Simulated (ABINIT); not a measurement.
# A GW run on AlN (F-43m) in ABINIT, with inputs changed, part 2 of 2

Aim: change inputs of a GW run on AlN (F-43m) and see what moves.

ABINIT 10.8.3.22 (patched build); LDA and many-body steps on it, plane waves. Known limits of the many-body steps: not at the basis limit; coarse k mesh.

So far. Step 5 (No symmetry in the self-energy): Against G0W0 in ABINIT (4×4×4 mesh, 16 bands, screening to 108.8 eV, Godby-Needs plasmon pole), the gap moves by −0.001 eV. Step 6 (Broadening of the poles): Against G0W0 in ABINIT (4×4×4 mesh, 16 bands, screening to 108.8 eV, Godby-Needs plasmon pole), the gap moves by +0.000 eV.

### 7. Exchange cutoff

Level of this step: G0W0 on LDA, plane waves, norm-conserving pseudopotentials (ABINIT).

Contents of run.abi:

```
acell 3*1.0 Angstrom
rprim 
  -0.000000000000 2.183993559600 2.183993559600
  2.183993559600 -0.000000000000 2.183993559600
  2.183993559600 2.183993559600 -0.000000000000
ntypat 2
znucl 13 7
natom 2
typat 1 2
xred 
  0.000000000000 0.000000000000 0.000000000000
  0.750000000000 0.750000000000 0.750000000000
pp_dirpath "pseudos"
pseudos "Al.upf, N.upf"
ecut 36
ngkpt 4 4 4
nshiftk 1
shiftk 0 0 0
kptopt 1
chksymbreak 0
istwfk *1
occopt 1
irdwfk 1
optdriver 4
nband 16
gwcalctyp 0
ecutsigx 10.8
symsigma 1
nkptgw 2
kptgw 
  0.0000000000 0.0000000000 0.0000000000
  0.5000000000 0.5000000000 0.0000000000
bdgw 
  2 8
  3 6
ecuteps 4
irdscr 1
ppmodel 1
indata_prefix "in"
outdata_prefix "out"
tmpdata_prefix "tmp"
```

Command:

```bash
$ abinit run.abi > log
```

The log of the run:

```text
.Version 10.8.3.22 of ABINIT. v10.8.2 released Aug 2026.

 Symmetries : space group F-4 3 m (#216); Bravais cF (face-center cubic)
[... echo of the input left out ...]
== DATASET  1 ==================================================================
-   mpi_nproc: 1, omp_nthreads: -1 (-1 if OMP is not activated)

--- !DatasetInfo
iteration_state: {dtset: 1, }
dimensions: {natom: 2, nkpt: 8, mband: 16, nsppol: 1, nspinor: 1, nspden: 1, mpw: 1475, }
cutoff_energies: {ecut:  36.0, pawecutdg:  -1.0, }
electrons: {nelect:   8.00000000E+00, charge:   0.00000000E+00, occopt:   1.00000000E+00, tsmear:   1.00000000E-02, }

 SIGMA: Calculation of the GW corrections

 Based on a program developped by R.W. Godby, V. Olevano, G. Onida, and L. Reining.
 Incorporated in ABINIT by V. Olevano, G.-M. Rignanese, and M. Torrent.
.Using double precision arithmetic ; gwpc =  8

[... cell and pseudopotentials left out ...]
--------------------------------------------------------------------------------

 ==== K-mesh for the wavefunctions ====
 Number of points in the irreducible wedge :     8
[... list of points left out ...]
 Together with 24 symmetry operations and time-reversal symmetry
 yields    64 points in the full Brillouin Zone.

 ==== Q-mesh for screening function ====
 Number of points in the irreducible wedge :     8
[... list of points left out ...]
 Together with 24 symmetry operations and time-reversal symmetry
 yields    64 points in the full Brillouin Zone.

 vcoul_init : cutoff-mode = AUXILIARY_FUNCTION
 q-points for optical limit:   1
     1)      0.000010    0.000020    0.000030
 setmesh: FFT mesh size selected  =    25x   25x   25
          total number of points  =        15625

 Number of electrons calculated from density =    8.0000; Expected =    8.0000
[...]
number of omega for Sigma on real axis              0
 max omega for Sigma on real axis  [eV]           0.00
 zcut for avoiding poles [eV]                     0.10

 EPSILON^-1 parameters (SCR file):
 dimension of the eps^-1 matrix on file             59
 dimension of the eps^-1 matrix used                59
 number of plane-waves for wavefunctions          1459
 number of bands                                    16
 number of q-points in IBZ                           8
 number of frequencies                               2
 number of real frequencies                          1
 number of imag frequencies                          1

 matrix elements of self-energy operator (all in [eV])

 Perturbative Calculation

--- !SelfEnergy_ee
iteration_state: {dtset: 1, }
kpoint     : [   0.000,    0.000,    0.000, ]
spin       : 1
KS_gap     :    4.243
QP_gap     :    5.539
Delta_QP_KS:    1.296
data: !SigmaeeData |
     Band     E0 <VxcDFT>   SigX SigC(E0)      Z dSigC/dE  Sig(E)    E-E0       E
        2   5.508 -16.802 -20.853   3.940   0.791  -0.264 -16.889  -0.087   5.421
        3   5.508 -16.802 -20.853   3.940   0.791  -0.264 -16.889  -0.087   5.421
        4   5.508 -16.802 -20.853   3.940   0.791  -0.264 -16.889  -0.087   5.421
[...]
--- !SelfEnergy_ee
iteration_state: {dtset: 1, }
kpoint     : [   0.500,    0.500,    0.000, ]
spin       : 1
KS_gap     :    5.055
QP_gap     :    6.539
Delta_QP_KS:    1.484
data: !SigmaeeData |
     Band     E0 <VxcDFT>   SigX SigC(E0)      Z dSigC/dE  Sig(E)    E-E0       E
[...]
5   8.767  -9.484  -4.907  -3.326   0.837  -0.195  -8.437   1.048   9.815
        6  13.952  -9.773  -4.344  -3.671   0.842  -0.188  -8.294   1.479  15.431

== END DATASET(S) ==============================================================
================================================================================

 -outvars: echo values of variables after computation  --------
           etotal      0.0000000000E+00
            nband          16
             nkpt           8
          spgroup         216
 [... the other variables as echoed above ...]

 Calculation completed.
```

Wall time 1.9 s (1 MPI rank of Arm Neoverse V2, shared host); peak memory 0.09 GiB.

This step gave:

```yaml
g0w0_gap_on_the_points_computed: 4.394 eV
starting_gap_on_the_mesh: 3.259 eV
k_of_the_valence_top: 0, 0, 0
k_of_the_conduction_bottom: 0.5, 0.5, 0
z_at_the_valence_top: 0.791
z_at_the_conduction_bottom: 0.837
least_direct_g0w0_gap_on_the_computed_points: 5.54 eV
```

### 8. Smaller part of the screening matrix

Changes to run.abi since step 7:

```diff
@@ -26,3 +26,3 @@
 gwcalctyp 0
-ecutsigx 10.8
+ecutsigx 36
 symsigma 1
@@ -35,3 +35,3 @@
   3 6
-ecuteps 4
+ecuteps 1
 irdscr 1
```

Command:

```bash
$ abinit run.abi > log
```

The log of the run:

```text
.Version 10.8.3.22 of ABINIT. v10.8.2 released Aug 2026.

 Symmetries : space group F-4 3 m (#216); Bravais cF (face-center cubic)
[... echo of the input left out ...]
== DATASET  1 ==================================================================
-   mpi_nproc: 1, omp_nthreads: -1 (-1 if OMP is not activated)

--- !DatasetInfo
iteration_state: {dtset: 1, }
dimensions: {natom: 2, nkpt: 8, mband: 16, nsppol: 1, nspinor: 1, nspden: 1, mpw: 1475, }
cutoff_energies: {ecut:  36.0, pawecutdg:  -1.0, }
electrons: {nelect:   8.00000000E+00, charge:   0.00000000E+00, occopt:   1.00000000E+00, tsmear:   1.00000000E-02, }

 SIGMA: Calculation of the GW corrections

 Based on a program developped by R.W. Godby, V. Olevano, G. Onida, and L. Reining.
 Incorporated in ABINIT by V. Olevano, G.-M. Rignanese, and M. Torrent.
.Using double precision arithmetic ; gwpc =  8

[... cell and pseudopotentials left out ...]
--------------------------------------------------------------------------------

 ==== K-mesh for the wavefunctions ====
 Number of points in the irreducible wedge :     8
[... list of points left out ...]
 Together with 24 symmetry operations and time-reversal symmetry
 yields    64 points in the full Brillouin Zone.

 ==== Q-mesh for screening function ====
 Number of points in the irreducible wedge :     8
[... list of points left out ...]
 Together with 24 symmetry operations and time-reversal symmetry
 yields    64 points in the full Brillouin Zone.

 vcoul_init : cutoff-mode = AUXILIARY_FUNCTION
 q-points for optical limit:   1
     1)      0.000010    0.000020    0.000030
 setmesh: FFT mesh size selected  =    32x   32x   32
          total number of points  =        32768

 Number of electrons calculated from density =    8.0000; Expected =    8.0000
[...]
number of omega for Sigma on real axis              0
 max omega for Sigma on real axis  [eV]           0.00
 zcut for avoiding poles [eV]                     0.10

 EPSILON^-1 parameters (SCR file):
 dimension of the eps^-1 matrix on file             59
 dimension of the eps^-1 matrix used                 9
 number of plane-waves for wavefunctions          1459
 number of bands                                    16
 number of q-points in IBZ                           8
 number of frequencies                               2
 number of real frequencies                          1
 number of imag frequencies                          1

 matrix elements of self-energy operator (all in [eV])

 Perturbative Calculation

--- !SelfEnergy_ee
iteration_state: {dtset: 1, }
kpoint     : [   0.000,    0.000,    0.000, ]
spin       : 1
KS_gap     :    4.243
QP_gap     :    5.875
Delta_QP_KS:    1.632
data: !SigmaeeData |
     Band     E0 <VxcDFT>   SigX SigC(E0)      Z dSigC/dE  Sig(E)    E-E0       E
        2   5.508 -16.802 -20.973   3.502   0.828  -0.207 -17.356  -0.554   4.954
        3   5.508 -16.802 -20.973   3.502   0.828  -0.207 -17.356  -0.554   4.954
        4   5.508 -16.802 -20.973   3.502   0.828  -0.207 -17.356  -0.554   4.954
[...]
--- !SelfEnergy_ee
iteration_state: {dtset: 1, }
kpoint     : [   0.500,    0.500,    0.000, ]
spin       : 1
KS_gap     :    5.055
QP_gap     :    7.058
Delta_QP_KS:    2.004
data: !SigmaeeData |
     Band     E0 <VxcDFT>   SigX SigC(E0)      Z dSigC/dE  Sig(E)    E-E0       E
[...]
5   8.767  -9.484  -4.910  -3.229   0.846  -0.182  -8.346   1.138   9.905
        6  13.952  -9.773  -4.345  -3.604   0.848  -0.179  -8.225   1.548  15.500

== END DATASET(S) ==============================================================
================================================================================

 -outvars: echo values of variables after computation  --------
           etotal      0.0000000000E+00
            nband          16
             nkpt           8
          spgroup         216
 [... the other variables as echoed above ...]

 Calculation completed.
```

It took 1.6 s on 1 MPI rank; peak memory 0.09 GiB.

Numbers from this step:

- G0W0 gap on the points computed: 4.951 eV
- starting gap on the mesh: 3.259 eV
- k of the valence top: 0, 0, 0
- k of the conduction bottom: 0.5, 0.5, 0
- Z at the valence top: 0.828
- Z at the conduction bottom: 0.846
- least direct G0W0 gap on the computed points: 5.875 eV

### 9. Another k mesh than the file's

Changes to run.abi since step 8:

```diff
@@ -15,3 +15,3 @@
 ecut 36
-ngkpt 4 4 4
+ngkpt 5 5 5
 nshiftk 1
@@ -35,3 +35,3 @@
   3 6
-ecuteps 1
+ecuteps 4
 irdscr 1
```

Command:

```bash
$ abinit run.abi > log
```

The log of the run:

```text
.Version 10.8.3.22 of ABINIT. v10.8.2 released Aug 2026.

 Symmetries : space group F-4 3 m (#216); Bravais cF (face-center cubic)
================================================================================
 Values of the parameters that define the memory need of the present run
     intxc =       0    ionmov =       0      iscf =       7    lmnmax =       6
     lnmax =       6     mgfft =      32  mpssoang =       3    mqgrid =    3001
     natom =       2  nloc_mem =       1    nspden =       1   nspinor =       1
    nsppol =       1      nsym =      24    n1xccc =    2501    ntypat =       2
    occopt =       1   xclevel =       1
-    mband =          16        mffmem =           1         mkmem =          10
       mpw =        1467          nfft =       32768          nkpt =          10
================================================================================
  Rough estimation (10% accuracy) of disk space for files :
================================================================================

--------------------------------------------------------------------------------
------------- Echo of variables that govern the present computation ------------
--------------------------------------------------------------------------------
 -outvars: echo values of preprocessed input variables --------
            acell      1.8897261259E+00  1.8897261259E+00  1.8897261259E+00 Bohr

             bdgw           2       8       3       6
      chksymbreak           0
             ecut      3.60000000E+01 Hartree
          ecuteps      4.00000000E+00 Hartree
         ecutsigx      3.60000000E+01 Hartree
          ecutwfn      3.60000000E+01 Hartree
-          fftalg         112
           irdscr           1
           irdwfk           1

[...]
SIGMA: Calculation of the GW corrections

 Based on a program developped by R.W. Godby, V. Olevano, G. Onida, and L. Reining.
 Incorporated in ABINIT by V. Olevano, G.-M. Rignanese, and M. Torrent.
.Using double precision arithmetic ; gwpc =  8

 Real(R)+Recip(G) space primitive vectors, cartesian coordinates (Bohr,Bohr^-1):
 R(1)=  0.0000000  4.1271497  4.1271497  G(1)= -0.1211490  0.1211490  0.1211490
 R(2)=  4.1271497  0.0000000  4.1271497  G(2)=  0.1211490 -0.1211490  0.1211490
 R(3)=  4.1271497  4.1271497  0.0000000  G(3)=  0.1211490  0.1211490 -0.1211490
 Unit cell volume ucvol=  1.4059849E+02 bohr^3
 Angles (23,13,12)=  6.00000000E+01  6.00000000E+01  6.00000000E+01 degrees

--- Pseudopotential description ------------------------------------------------
- Al Generated using ONCVPSP code by D. R. Hamann
- 13.00000   3.00000  180309                  znucl, zion, pspdat
12 -1012 2 -1 1854                            pspcod,pspxc,lmax,lloc,mmax
     nproj     2     2     2
  pspatm : epsatm=    0.57439143
         --- l  ekb(1:nproj) -->
[...]
pspatm: atomic psp has been read  and splines computed

- N Generated using ONCVPSP code by D. R. Hamann
-  7.00000   5.00000  180309                  znucl, zion, pspdat
12 -1012 1 -1 1058                            pspcod,pspxc,lmax,lloc,mmax
     nproj     2     2     0
  pspatm : epsatm=    5.30777321
         --- l  ekb(1:nproj) -->
             0    7.408032    0.617798
             1   -4.361519   -1.032581
 pspatm: atomic psp has been read  and splines computed

   4.70573171E+01                                ecore*ucvol(ha*bohr**3)
--------------------------------------------------------------------------------

--- !ERROR
message: |
    Cannot continue, basic dimensions/parameters reported in the header do not agree with input file.
    Check consistency between the content of the WFK external file and the input file.

--- from the log ---
Cannot continue, basic dimensions/parameters reported in the header do not agree with input file.
    Check consistency between the content of the WFK external file and the input file.
```

Wall time 1.1 s (1 MPI rank); peak memory 0.05 GiB.

The run stopped with an error after 1.1 s.

The program's words: Cannot continue, basic dimensions/parameters reported in the header do not agree with input file. Check consistency between the content of the WFK external file and the input file.

The fault put into this input: another k mesh than the file's.

### 10. Contour deformation on a plasmon-pole file

Changes to run.abi since step 9:

```diff
@@ -15,3 +15,3 @@
 ecut 36
-ngkpt 5 5 5
+ngkpt 4 4 4
 nshiftk 1
@@ -25,3 +25,3 @@
 nband 16
-gwcalctyp 0
+gwcalctyp 2
 ecutsigx 36
@@ -37,3 +37,2 @@
 irdscr 1
-ppmodel 1
 indata_prefix "in"
```

Command:

```bash
$ abinit run.abi > log
```

The log of the run:

```text
.Version 10.8.3.22 of ABINIT. v10.8.2 released Aug 2026.

 Symmetries : space group F-4 3 m (#216); Bravais cF (face-center cubic)
================================================================================
 Values of the parameters that define the memory need of the present run
     intxc =       0    ionmov =       0      iscf =       7    lmnmax =       6
     lnmax =       6     mgfft =      32  mpssoang =       3    mqgrid =    3001
     natom =       2  nloc_mem =       1    nspden =       1   nspinor =       1
    nsppol =       1      nsym =      24    n1xccc =    2501    ntypat =       2
    occopt =       1   xclevel =       1
-    mband =          16        mffmem =           1         mkmem =           8
       mpw =        1475          nfft =       32768          nkpt =           8
================================================================================
  Rough estimation (10% accuracy) of disk space for files :
================================================================================

--------------------------------------------------------------------------------
------------- Echo of variables that govern the present computation ------------
--------------------------------------------------------------------------------
 -outvars: echo values of preprocessed input variables --------
            acell      1.8897261259E+00  1.8897261259E+00  1.8897261259E+00 Bohr

             bdgw           2       8       3       6
      chksymbreak           0
             ecut      3.60000000E+01 Hartree
          ecuteps      4.00000000E+00 Hartree
         ecutsigx      3.60000000E+01 Hartree
          ecutwfn      3.60000000E+01 Hartree
-          fftalg         112
        gwcalctyp           2
           irdscr           1
[...]
1)      0.000010    0.000020    0.000030
 setmesh: FFT mesh size selected  =    32x   32x   32
          total number of points  =        32768

 Number of electrons calculated from density =    8.0000; Expected =    8.0000
 average of density, n =  0.056900
 r_s =    1.6129
 omega_plasma =   23.0097 [eV]

 === KS Band Gaps ===
  >>>> For spin  1
   Minimum direct gap =   4.2434 [eV], located at k-point      :   0.0000  0.0000  0.0000
   Fundamental gap    =   3.2588 [eV], Top of valence bands at :   0.0000  0.0000  0.0000
                                       Bottom of conduction at :   0.5000  0.5000  0.0000
 SIGMA fundamental parameters:
 CONTOUR DEFORMATION
 number of plane-waves for SigmaX                 1459
 number of plane-waves for SigmaC and W             59
 number of plane-waves for wavefunctions          1459
 number of bands                                    16
 number of independent spin polarizations            1
 number of spinorial components                      1
 number of k-points in IBZ                           8
 number of q-points in IBZ                           8
 number of symmetry operations                      24
 number of k-points in BZ                           64
 number of q-points in BZ                           64
 number of frequencies for dSigma/dE                 9
 frequency step for dSigma/dE [eV]                0.25
 number of omega for Sigma on real axis              0
 max omega for Sigma on real axis  [eV]           0.00
 zcut for avoiding poles [eV]                     0.10

 EPSILON^-1 parameters (SCR file):
 dimension of the eps^-1 matrix on file             59
 dimension of the eps^-1 matrix used                59
 number of plane-waves for wavefunctions          1459
 number of bands                                    16
 number of q-points in IBZ                           8
 number of frequencies                               2
 number of real frequencies                          1
 number of imag frequencies                          1

 matrix elements of self-energy operator (all in [eV])

 Perturbative Calculation

--- !ERROR
message: |
    Fatal error

--- from the log ---
Fatal error
```

The job ended after 1.5 s (1 MPI rank; peak memory 0.09 GiB).

The run stopped with an error after 1.5 s.

The fault put into this input: contour deformation on a plasmon-pole file.

### 11. The runs together

Times are wall times on 1 MPI rank of Arm Neoverse V2, shared host, good to a factor of about two. A run's time includes the screening step that it read.

```csv
run,mesh,bands,screening cutoff (eV),DFT gap (eV),gap on the mesh (eV),direct (eV),ε∞ used,time
base,4×4×4,16,108.8,3.259,4.486,5.619,4.97,4.5 s
fewer bands in the self-energy,4×4×4,14,108.8,3.259,4.471,5.609,4.97,4.5 s
no symmetry in the self-energy,4×4×4,16,108.8,3.259,4.485,5.618,4.97,7.4 s
broadening of the poles,4×4×4,16,108.8,3.259,4.486,5.619,4.97,4.5 s
exchange cutoff,4×4×4,16,108.8,3.259,4.394,5.540,4.97,4.4 s
smaller part of the screening matrix,4×4×4,16,27.2,3.259,4.951,5.875,4.97,4.2 s
```

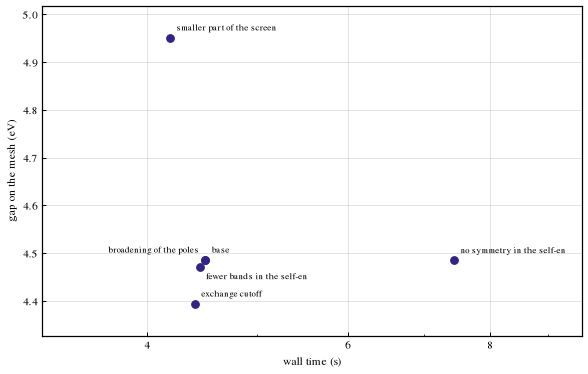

Result against wall time.

### 12. Results

```
base                                 : 4.486 eV
fewer bands in the self-energy       : 4.471 eV
no symmetry in the self-energy       : 4.485 eV
broadening of the poles              : 4.486 eV
exchange cutoff                      : 4.394 eV
smaller part of the screening matrix : 4.951 eV
known limits                         : not at the basis limit; coarse k mesh
```

What this shows: Fewer bands in the self-energy: −0.015 eV against base (keys changed: nband). No symmetry in the self-energy: −0.001 eV against base (keys changed: symsigma). Broadening of the poles: no change against base (keys changed: zcut). Exchange cutoff: −0.092 eV against base (keys changed: ecutsigx). Smaller part of the screening matrix: +0.465 eV against base (keys changed: ecuteps). Bands and cutoff are finite, so the gap is not at the basis limit. The miss can reach some tenths of an eV and take either sign; the mesh is an error of its own. In the G0W0 runs levels were corrected at 2 k points alone, so a gap called «on the mesh» is the least over those, and an edge elsewhere would be missed. The 4×4×4 mesh is coarse for this cell, which bears on the long-range parts of exchange and screening.

[Paths, hosts, dates, memory and timing lines, banners, echoed tables and standing remarks are left out of the program output.]

[Logs are printed without paths, hosts, clocks, repeated set-up lines and the standing remarks that a program may print on its own settings, such as how far it seeks lower states.]

[Runs of the session that timed out or met a known fault of the program may be left out.]

[Hosts, paths, dates, database ids (printed as entryN), source tags and the programs' standing remarks are cut or masked in the printed files.]

[G0W0 gaps are taken among the corrected bands and points alone; a level outside them can change the order at an edge.]

[Where the unnamed code stands beside ABINIT at settings called matched, ABINIT's density can come from a denser mesh and the files from another edition; pairs whose starting gaps differed by over 0.03 eV were left out, so agreement reads better than it is.]
